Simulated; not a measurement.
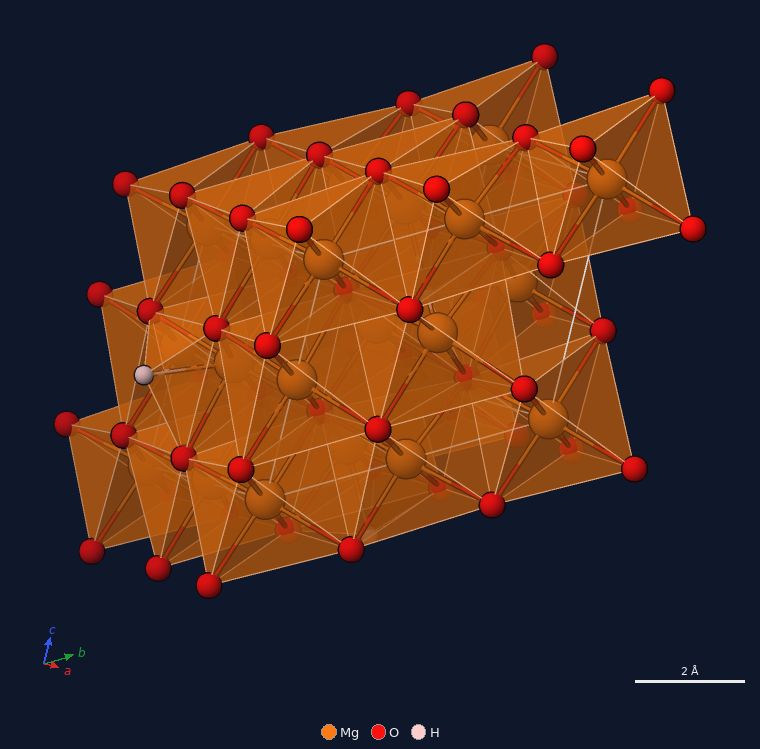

The starting structure (polyhedral view of the cell of the calculation, seen slightly off an axis; polyhedra are completed across the faces of the cell). An atom can appear more than once, as a periodic image.

Mg8HO8: molecular dynamics (part 1 of 5)

System: Mg8HO8 (defect cell, 17 atoms in the cell).
Method: DFT PBE, scalar-relativistic, plane waves, PAW, PAW set soft_1, spin-polarised.

The structure derives from an entry of the Crystallography Open Database. It belongs to a series of runs on one base structure; here: dynamics from the last frame of the run before.

The program's output:
```
Warning: md: disabling space-group detection — thermal motion breaks the input geometry's symmetry, so no spatial operation reduces the k-mesh or symmetrises the density; time reversal is kept, so that k and −k are solved as one point where they differ and the mesh holds both, and exact exchange and, on two spinor components, a DFT+U term hold to it where the run has them: on two components no moment then forms, and a state that bears one, which a typed moment (crystal.atoms[].spin; refused beside efield: under a hybrid functional) reaches, can lie lower, under hf by electronvolts; crystal.symmetry.detect: false (a key that needs symmetry detection or time reversal refuses this as the deck is read) with time_reversal: false beside it drops time reversal too
Engine: dft, x86_64-unknown-linux-gnu
Pseudopotentials: kind: paw
Pseudopotential: Mg, paw, valence charge 10, recommended cutoff 420 eV (normal), [file]
Pseudopotential: O, paw, valence charge 6, recommended cutoff 420 eV (normal), [file]
Pseudopotential: H, paw, valence charge 1, recommended cutoff 420 eV (normal), [file]
Functional definition: PBE
  parameter kappa = 0.804
  parameter beta = 0.06672455060314922
  exchange = pbe_x(kappa = kappa, mu = beta*pi^2/3)
  correlation = pbe_c(beta = beta)
Crystal: 17 atoms, lattice volume = 118.821 Å³
Basis set: ecut = 420 eV, 2277 PW (Γ), exchange–correlation on 80×80×80 points (8 copies of the dense FFT grid, shifted against one another)
Bands: 82, of which v1, the nominal top of the filled ones, is band 65 counted from 1 (64 counted from 0)
Symmetry: 1 space group operations
k-points: 8
Non-local potential: Mg, projectors of the file, l = 0: 3, l = 1: 2, l = 2: 1
Non-local potential: O, projectors of the file, l = 0: 2, l = 1: 2, l = 2: 1
Non-local potential: H, projectors of the file, l = 0: 2, l = 1: 1
PAW form: soft (Blöchl's): semilocal exchange-correlation on the pseudo side does not see the compensation charge
PAW one-centre angular grid: Mg, 110 points (default); XC on 64 Gauss nodes
PAW one-centre angular grid: O, 110 points (default); XC on 64 Gauss nodes
PAW one-centre angular grid: H, 110 points (default); XC on 64 Gauss nodes
Initial density: superposition of atomic densities (chi_scale 0.1, normalization cell, long waves kept (reshape's long-wave potential 0.02 eV rms))
Starting moments: Σ|m| = 1 μB on 1 of 17 sites
Initial wavefunctions: pseudopotential atomic-orbital guess
Functional: x = pbe(κ = 0.804, μ = 0.2195149727645171), c = pbe(β = 0.06672455060314922)
SCF iter   1: F=—  HF=-19956.527201 eV  |F-HF|=—  |Δ(HF+E_count)|=         —  Δρ=4.54e-2 (↑4.54e-2 ↓4.29e-2)  dr2=5.52e0  dr2_m=1.19e-1  M=0.998 μB ∫|m|=1.012 μB  β_m=0.30  ethr=3.10e-3  ⟨swp⟩=5.9  Hψ=5559  notcnv=0  defer=27
preconditioner: auto → Resta (q_TF=auto, 2.766 Å⁻¹)  ε∞=3.2  [insulator: Δε(μ)=0.197 eV  Ē_g=18.341 eV  σ=0.020 eV  W_gap=0.99  n_scr=50 (ndim 8)  ℏωp=27.5 eV  f_vac=0.000  D(μ)=0.09/eV (n_scr^D=0)  ε∞_Penn≈3.2]
spin=Collinear: Resta preconditioning applied to the charge; magnetization (m = ρ↑ − ρ↓) channel mixes plain (no charge-response kernel on spin).
SCF iter   2: F=—  HF=-19956.189060 eV  |F-HF|=—  |Δ(HF+E_count)|=   3.38e-1  Δρ=3.10e-2 (↑2.95e-2 ↓3.10e-2)  dr2=2.66e0  dr2_m=5.18e-2  M=0.782 μB ∫|m|=0.800 μB  β_m=0.30  ethr=3.10e-3  ⟨swp⟩=2.0  Hψ=1640  notcnv=0  defer=159
SCF iter   3: F=—  HF=-19956.343684 eV  |F-HF|=—  |Δ(HF+E_count)|=   1.55e-1  Δρ=1.06e-2 (↑8.62e-3 ↓1.06e-2)  dr2=1.61e-1  dr2_m=3.12e-2  M=0.750 μB ∫|m|=0.770 μB  β_m=0.30  ethr=2.06e-3  ⟨swp⟩=2.4  Hψ=2194  notcnv=0  defer=159
SCF iter   4: F=—  HF=-19956.411882 eV  |F-HF|=—  |Δ(HF+E_count)|=   6.82e-2  Δρ=5.95e-3 (↑5.29e-3 ↓5.95e-3)  dr2=2.94e-2  dr2_m=1.82e-2  M=0.750 μB ∫|m|=0.774 μB  β_m=0.30  ethr=1.25e-4  ⟨swp⟩=2.0  Hψ=1813  notcnv=0  defer=162
SCF iter   5: F=—  HF=-19956.424105 eV  |F-HF|=—  |Δ(HF+E_count)|=   1.22e-2  Δρ=3.62e-3 (↑3.62e-3 ↓3.29e-3)  dr2=4.39e-3  dr2_m=1.08e-2  M=0.750 μB ∫|m|=0.778 μB  β_m=0.30  ethr=2.28e-5  ⟨swp⟩=2.0  Hψ=2300  notcnv=0  defer=162
SCF iter   6: F=—  HF=-19956.432413 eV  |F-HF|=—  |Δ(HF+E_count)|=   8.31e-3  Δρ=2.55e-3 (↑2.55e-3 ↓2.34e-3)  dr2=2.50e-4  dr2_m=6.38e-3  M=0.750 μB ∫|m|=0.781 μB  β_m=0.30  ethr=3.41e-6  ⟨swp⟩=2.0  Hψ=2323  notcnv=0  defer=162
SCF iter   7: F=—  HF=-19956.435706 eV  |F-HF|=—  |Δ(HF+E_count)|=   3.29e-3  Δρ=1.89e-3 (↑1.89e-3 ↓1.89e-3)  dr2=1.15e-4  dr2_m=3.81e-3  M=0.750 μB ∫|m|=0.784 μB  β_m=0.30  ethr=1.94e-7  ⟨swp⟩=2.1  Hψ=2191  notcnv=0  defer=162
Mixer restart at iter 7: flushing history
spin-set hold released at iteration 7 (site moments contracting): the magnetisation degrees of freedom join the quasi-Newton model from the next iteration; the mixer history was flushed
SCF iter   8: F=—  HF=-19956.437524 eV  |F-HF|=—  |Δ(HF+E_count)|=   1.82e-3  Δρ=1.49e-3 (↑1.43e-3 ↓1.49e-3)  dr2=9.57e-5  dr2_m=2.29e-3  M=0.750 μB ∫|m|=0.787 μB  β_m=0.65  ethr=8.90e-8  ⟨swp⟩=2.1  Hψ=2192  notcnv=0  defer=162
SCF iter   9: F=—  HF=-19956.440093 eV  |F-HF|=—  |Δ(HF+E_count)|=   2.57e-3  Δρ=1.45e-4 (↑1.45e-4 ↓8.33e-5)  dr2=1.89e-5  dr2_m=1.06e-5  M=0.750 μB ∫|m|=0.796 μB  β_m=0.71  ethr=7.42e-8  ⟨swp⟩=3.0  Hψ=2650  notcnv=0  defer=162
SCF iter  10: F=—  HF=-19956.440043 eV  |F-HF|=—  |Δ(HF+E_count)|=   5.01e-5  Δρ=4.75e-5 (↑3.42e-5 ↓4.75e-5)  dr2=3.54e-6  dr2_m=7.87e-7  M=0.750 μB ∫|m|=0.797 μB  β_m=0.71  ethr=1.47e-8  ⟨swp⟩=2.0  Hψ=1782  notcnv=0  defer=162
SCF iter  11: F=—  HF=-19956.440043 eV  |F-HF|=—  |Δ(HF+E_count)|=   1.18e-7  Δρ=1.75e-5 (↑1.75e-5 ↓1.39e-5)  dr2=4.27e-7  dr2_m=1.31e-7  M=0.750 μB ∫|m|=0.797 μB  β_m=0.76  ethr=2.74e-9  ⟨swp⟩=2.0  Hψ=1654  notcnv=0  defer=162
iter 12 did not close the SCF: its close was put off for a magnetic moment that had not settled (scf_convergence_deferred on its scf_iter line)
SCF iter  12: F=-19956.440043 eV  HF=-19956.440043 eV  |F-HF|=8.95e-9  |Δ(HF+E_count)|=   1.28e-7  Δρ=3.84e-6 (↑3.84e-6 ↓3.55e-6)  dr2=3.05e-8  dr2_m=7.13e-9  M=0.750 μB ∫|m|=0.797 μB  β_m=0.84  ethr=7.75e-11  ⟨swp⟩=4.0  Hψ=4046  notcnv=0
SCF iter  13: F=-19956.440043 eV  HF=-19956.440043 eV  |F-HF|=7.06e-9  |Δ(HF+E_count)|=   6.32e-9  Δρ=1.92e-6 (↑1.68e-6 ↓1.92e-6)  dr2=9.70e-9  dr2_m=1.53e-10  M=0.750 μB ∫|m|=0.797 μB  ethr=2.37e-11  ⟨swp⟩=2.0  Hψ=4053  notcnv=0
SCF 1 converged in 13 iterations: F = -19956.440043 eV  dr2 = 9.70e-9
  greatest PAW one-centre occupation: 1.000 electrons in one spin orbital (limit 2), on the Mg atom at site 0 (counted from 0), in its partial waves of l = 1
md step     0: t =     0.00 fs  T =   840.0 K  F+E_penalty+E_count = -19956.44004286 eV  E_kin = 1.737254 eV  conserved = -19954.70278848 eV  (13 SCF iters)
Initial density: handed on by an earlier stage of this run
Starting moments: Σ|m| = 1 μB on 1 of 17 sites; this step starts from the density that it was given
Initial wavefunctions: those handed on with the density
iter 1 solved again at ethr=1.65e-6 eV; its pass at ethr=3.10e-3 eV (dr2=2.13e-3 eV) is discarded
SCF iter   1: F=—  HF=-19956.442683 eV  |F-HF|=—  |Δ(HF+E_count)|=         —  Δρ=1.05e-3 (↑7.61e-4 ↓1.05e-3)  dr2=2.12e-3  dr2_m=1.24e-4  M=0.750 μB ∫|m|=0.797 μB  β_m=0.30  ethr=1.65e-6  ⟨swp⟩=3.4  Hψ=4877  notcnv=0
preconditioner: auto → Resta (q_TF=auto, 2.766 Å⁻¹)  ε∞=3.3  [insulator: Δε(μ)=0.077 eV  Ē_g=18.299 eV  σ=0.020 eV  W_gap=0.74  n_scr=50 (ndim 8)  ℏωp=27.5 eV  f_vac=0.000  D(μ)=1.53/eV (n_scr^D=8)  ε∞_Penn≈3.3]
spin=Collinear: Resta preconditioning applied to the charge; magnetization (m = ρ↑ − ρ↓) channel mixes plain (no charge-response kernel on spin).
SCF iter   2: F=—  HF=-19956.442630 eV  |F-HF|=—  |Δ(HF+E_count)|=   5.34e-5  Δρ=7.40e-4 (↑5.32e-4 ↓7.40e-4)  dr2=9.87e-4  dr2_m=7.09e-5  M=0.750 μB ∫|m|=0.797 μB  β_m=0.61  ethr=1.64e-6  ⟨swp⟩=1.5  Hψ=1320  notcnv=0
SCF iter   3: F=—  HF=-19956.442698 eV  |F-HF|=—  |Δ(HF+E_count)|=   6.80e-5  Δρ=1.71e-4 (↑9.16e-5 ↓1.71e-4)  dr2=5.22e-5  dr2_m=5.08e-6  M=0.750 μB ∫|m|=0.797 μB  β_m=0.60  ethr=7.65e-7  ⟨swp⟩=2.0  Hψ=1712  notcnv=0
SCF iter   4: F=—  HF=-19956.442704 eV  |F-HF|=—  |Δ(HF+E_count)|=   6.48e-6  Δρ=3.67e-5 (↑3.55e-5 ↓3.67e-5)  dr2=2.04e-6  dr2_m=4.84e-7  M=0.750 μB ∫|m|=0.797 μB  β_m=0.78  ethr=4.04e-8  ⟨swp⟩=2.0  Hψ=1757  notcnv=0
SCF iter   5: F=—  HF=-19956.442706 eV  |F-HF|=—  |Δ(HF+E_count)|=   1.56e-6  Δρ=1.27e-5 (↑1.13e-5 ↓1.27e-5)  dr2=4.03e-7  dr2_m=1.54e-8  M=0.750 μB ∫|m|=0.797 μB  β_m=0.71  ethr=1.58e-9  ⟨swp⟩=2.0  Hψ=1959  notcnv=0
[...]
md step     1: t =     0.50 fs  T =   841.3 K  F+E_penalty+E_count = -19956.44270597 eV  E_kin = 1.739882 eV  conserved = -19954.70282430 eV  (7 SCF iters)
[... from here on the SCF iterations and repeated set-up lines of each step are left out, up to the last step ...]
md step     2: t =     1.00 fs  T =   841.1 K  F+E_penalty+E_count = -19956.44240200 eV  E_kin = 1.739552 eV  conserved = -19954.70284969 eV  (7 SCF iters)
md step     3: t =     1.50 fs  T =   839.3 K  F+E_penalty+E_count = -19956.43867858 eV  E_kin = 1.735812 eV  conserved = -19954.70286645 eV  (7 SCF iters)
md step     4: t =     2.00 fs  T =   835.7 K  F+E_penalty+E_count = -19956.43121927 eV  E_kin = 1.728340 eV  conserved = -19954.70287891 eV  (7 SCF iters)
md step     5: t =     2.50 fs  T =   830.2 K  F+E_penalty+E_count = -19956.41980734 eV  E_kin = 1.716919 eV  conserved = -19954.70288822 eV  (7 SCF iters)
md step     6: t =     3.00 fs  T =   822.7 K  F+E_penalty+E_count = -19956.40431081 eV  E_kin = 1.701418 eV  conserved = -19954.70289359 eV  (7 SCF iters)
md step     7: t =     3.50 fs  T =   813.2 K  F+E_penalty+E_count = -19956.38469194 eV  E_kin = 1.681806 eV  conserved = -19954.70288978 eV  (7 SCF iters)
md step     8: t =     4.00 fs  T =   801.8 K  F+E_penalty+E_count = -19956.36106489 eV  E_kin = 1.658203 eV  conserved = -19954.70287187 eV  (7 SCF iters)
md step     9: t =     4.50 fs  T =   788.6 K  F+E_penalty+E_count = -19956.33374412 eV  E_kin = 1.630923 eV  conserved = -19954.70284055 eV  (7 SCF iters)
md step    10: t =     5.00 fs  T =   773.9 K  F+E_penalty+E_count = -19956.30323350 eV  E_kin = 1.600467 eV  conserved = -19954.70280049 eV  (7 SCF iters)
md step    11: t =     5.50 fs  T =   757.9 K  F+E_penalty+E_count = -19956.27017041 eV  E_kin = 1.567468 eV  conserved = -19954.70275644 eV  (7 SCF iters)
md step    12: t =     6.00 fs  T =   741.1 K  F+E_penalty+E_count = -19956.23525857 eV  E_kin = 1.532628 eV  conserved = -19954.70271213 eV  (7 SCF iters)
md step    13: t =     6.50 fs  T =   723.7 K  F+E_penalty+E_count = -19956.19921448 eV  E_kin = 1.496662 eV  conserved = -19954.70266936 eV  (7 SCF iters)
md step    14: t =     7.00 fs  T =   706.1 K  F+E_penalty+E_count = -19956.16274015 eV  E_kin = 1.460274 eV  conserved = -19954.70262791 eV  (7 SCF iters)
md step    15: t =     7.50 fs  T =   688.6 K  F+E_penalty+E_count = -19956.12652469 eV  E_kin = 1.424156 eV  conserved = -19954.70258610 eV  (7 SCF iters)
md step    16: t =     8.00 fs  T =   671.6 K  F+E_penalty+E_count = -19956.09126692 eV  E_kin = 1.389009 eV  conserved = -19954.70254179 eV  (7 SCF iters)
md step    17: t =     8.50 fs  T =   655.4 K  F+E_penalty+E_count = -19956.05770316 eV  E_kin = 1.355572 eV  conserved = -19954.70249376 eV  (7 SCF iters)
md step    18: t =     9.00 fs  T =   640.5 K  F+E_penalty+E_count = -19956.02662002 eV  E_kin = 1.324632 eV  conserved = -19954.70244304 eV  (7 SCF iters)
md step    19: t =     9.50 fs  T =   627.1 K  F+E_penalty+E_count = -19955.99883311 eV  E_kin = 1.296999 eV  conserved = -19954.70239368 eV  (7 SCF iters)
md step    20: t =    10.00 fs  T =   615.7 K  F+E_penalty+E_count = -19955.97512158 eV  E_kin = 1.273448 eV  conserved = -19954.70235254 eV  (7 SCF iters)
md step    21: t =    10.50 fs  T =   606.6 K  F+E_penalty+E_count = -19955.95612182 eV  E_kin = 1.254608 eV  conserved = -19954.70232771 eV  (6 SCF iters)
md step    22: t =    11.00 fs  T =   600.0 K  F+E_penalty+E_count = -19955.94220091 eV  E_kin = 1.240837 eV  conserved = -19954.70232688 eV  (6 SCF iters)
md step    23: t =    11.50 fs  T =   595.8 K  F+E_penalty+E_count = -19955.93334338 eV  E_kin = 1.232118 eV  conserved = -19954.70235474 eV  (6 SCF iters)
md step    24: t =    12.00 fs  T =   593.8 K  F+E_penalty+E_count = -19955.92908833 eV  E_kin = 1.227991 eV  conserved = -19954.70241047 eV  (6 SCF iters)
md step    25: t =    12.50 fs  T =   593.6 K  F+E_penalty+E_count = -19955.92854501 eV  E_kin = 1.227571 eV  conserved = -19954.70248754 eV  (6 SCF iters)
md step    26: t =    13.00 fs  T =   594.6 K  F+E_penalty+E_count = -19955.93049490 eV  E_kin = 1.229653 eV  conserved = -19954.70257473 eV  (6 SCF iters)
md step    27: t =    13.50 fs  T =   596.1 K  F+E_penalty+E_count = -19955.93356488 eV  E_kin = 1.232877 eV  conserved = -19954.70265836 eV  (6 SCF iters)
md step    28: t =    14.00 fs  T =   597.6 K  F+E_penalty+E_count = -19955.93643711 eV  E_kin = 1.235938 eV  conserved = -19954.70272512 eV  (6 SCF iters)
md step    29: t =    14.50 fs  T =   598.5 K  F+E_penalty+E_count = -19955.93805305 eV  E_kin = 1.237789 eV  conserved = -19954.70276475 eV  (6 SCF iters)
md step    30: t =    15.00 fs  T =   598.5 K  F+E_penalty+E_count = -19955.93777159 eV  E_kin = 1.237793 eV  conserved = -19954.70277184 eV  (6 SCF iters)
md step    31: t =    15.50 fs  T =   597.5 K  F+E_penalty+E_count = -19955.93545417 eV  E_kin = 1.235811 eV  conserved = -19954.70274648 eV  (6 SCF iters)
md step    32: t =    16.00 fs  T =   595.8 K  F+E_penalty+E_count = -19955.93146535 eV  E_kin = 1.232201 eV  conserved = -19954.70269431 eV  (7 SCF iters)
md step    33: t =    16.50 fs  T =   593.6 K  F+E_penalty+E_count = -19955.92659432 eV  E_kin = 1.227744 eV  conserved = -19954.70262442 eV  (7 SCF iters)
md step    34: t =    17.00 fs  T =   591.6 K  F+E_penalty+E_count = -19955.92191590 eV  E_kin = 1.223503 eV  conserved = -19954.70254761 eV  (7 SCF iters)
md step    35: t =    17.50 fs  T =   590.2 K  F+E_penalty+E_count = -19955.91861797 eV  E_kin = 1.220655 eV  conserved = -19954.70247481 eV  (6 SCF iters)
md step    36: t =    18.00 fs  T =   590.0 K  F+E_penalty+E_count = -19955.91782553 eV  E_kin = 1.220317 eV  conserved = -19954.70241569 eV  (6 SCF iters)
md step    37: t =    18.50 fs  T =   591.5 K  F+E_penalty+E_count = -19955.92044827 eV  E_kin = 1.223392 eV  conserved = -19954.70237747 eV  (6 SCF iters)
md step    38: t =    19.00 fs  T =   595.0 K  F+E_penalty+E_count = -19955.92707077 eV  E_kin = 1.230462 eV  conserved = -19954.70236370 eV  (6 SCF iters)
md step    39: t =    19.50 fs  T =   600.4 K  F+E_penalty+E_count = -19955.93789348 eV  E_kin = 1.241729 eV  conserved = -19954.70237479 eV  (6 SCF iters)
md step    40: t =    20.00 fs  T =   607.8 K  F+E_penalty+E_count = -19955.95272217 eV  E_kin = 1.257001 eV  conserved = -19954.70240876 eV  (6 SCF iters)
md step    41: t =    20.50 fs  T =   616.8 K  F+E_penalty+E_count = -19955.97099642 eV  E_kin = 1.275724 eV  conserved = -19954.70246201 eV  (6 SCF iters)
md step    42: t =    21.00 fs  T =   627.1 K  F+E_penalty+E_count = -19955.99184606 eV  E_kin = 1.297032 eV  conserved = -19954.70252980 eV  (6 SCF iters)
md step    43: t =    21.50 fs  T =   638.2 K  F+E_penalty+E_count = -19956.01416758 eV  E_kin = 1.319829 eV  conserved = -19954.70260681 eV  (7 SCF iters)
md step    44: t =    22.00 fs  T =   649.3 K  F+E_penalty+E_count = -19956.03671739 eV  E_kin = 1.342877 eV  conserved = -19954.70268616 eV  (7 SCF iters)
md step    45: t =    22.50 fs  T =   660.0 K  F+E_penalty+E_count = -19956.05822293 eV  E_kin = 1.364913 eV  conserved = -19954.70275932 eV  (7 SCF iters)
md step    46: t =    23.00 fs  T =   669.6 K  F+E_penalty+E_count = -19956.07751148 eV  E_kin = 1.384771 eV  conserved = -19954.70281718 eV  (7 SCF iters)
md step    47: t =    23.50 fs  T =   677.7 K  F+E_penalty+E_count = -19956.09365015 eV  E_kin = 1.401525 eV  conserved = -19954.70285099 eV  (7 SCF iters)
md step    48: t =    24.00 fs  T =   684.0 K  F+E_penalty+E_count = -19956.10607558 eV  E_kin = 1.414616 eV  conserved = -19954.70285607 eV  (7 SCF iters)
md step    49: t =    24.50 fs  T =   688.5 K  F+E_penalty+E_count = -19956.11467151 eV  E_kin = 1.423922 eV  conserved = -19954.70283481 eV  (7 SCF iters)
md step    50: t =    25.00 fs  T =   691.3 K  F+E_penalty+E_count = -19956.11973977 eV  E_kin = 1.429733 eV  conserved = -19954.70279730 eV  (7 SCF iters)
md step    51: t =    25.50 fs  T =   692.7 K  F+E_penalty+E_count = -19956.12186097 eV  E_kin = 1.432617 eV  conserved = -19954.70275496 eV  (7 SCF iters)
```

Time and hardware: the PBE dynamics run behind this (17 atoms in its input) took 20 min on one thread of Intel Xeon Platinum 8259CL (Skylake/Cascade Lake), with a peak memory of 0.51 GiB. Command: `dft run input.yaml --threads 1 --pin off --max-ram 3072MiB --backend cpu --events-out ev --progress --plain --runs-dir out`. The host was shared, and the program was a development build.
